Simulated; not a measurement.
# KCl: from ε₂ to the dielectric constant ε∞

Sylvite (KCl), space group Fm3̄m (No. 225), with a = 6.293 Å. The program computed the response with PBE, from independent transitions between the bands, on a mesh of 8 × 8 × 8 k-points, with Gaussian lines of 0.25 eV full width.

All transitions between bands add to the electrons' share of the dielectric constant, ε∞, each weighted by the inverse of its energy.

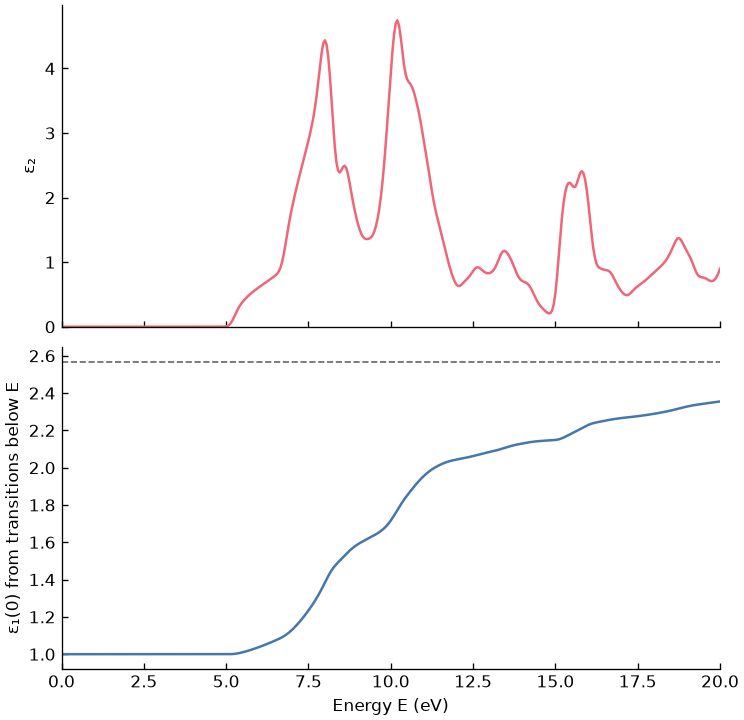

The lower curve adds up the transitions by ε₁(0) = 1 + (2/π) ∫ ε₂(E)/E dE, from zero to the energy on the axis. The dashed line marks where the run's own curve of ε₁ starts, 2.57. Half of what exceeds 1 is reached at 10.2 eV; transitions above 12 eV add 0.52. The integral ends at 2.36; the missing 0.21 belongs to transitions beyond the plot. Weighted with E instead of 1/E, the same integral counts electrons: up to 20 eV it comes to 7.3 electrons for each KCl.

Without local fields ε∞ as a rule comes out larger than with them. The attraction between electron and hole is left out; with a gap this wide it binds excitons that shape the first part of a measured spectrum. PBE as a rule gives too small a gap, and with it too large a dielectric constant.

Cost of the run (SCF and optical response, PBE, KCl, 2 atoms, k-mesh 6×6×6, cutoff 420 eV, dense mesh 8×8×8): 2.9 s of wall time on 4 threads of Intel Xeon Platinum 8559C (Emerald Rapids), shared host.
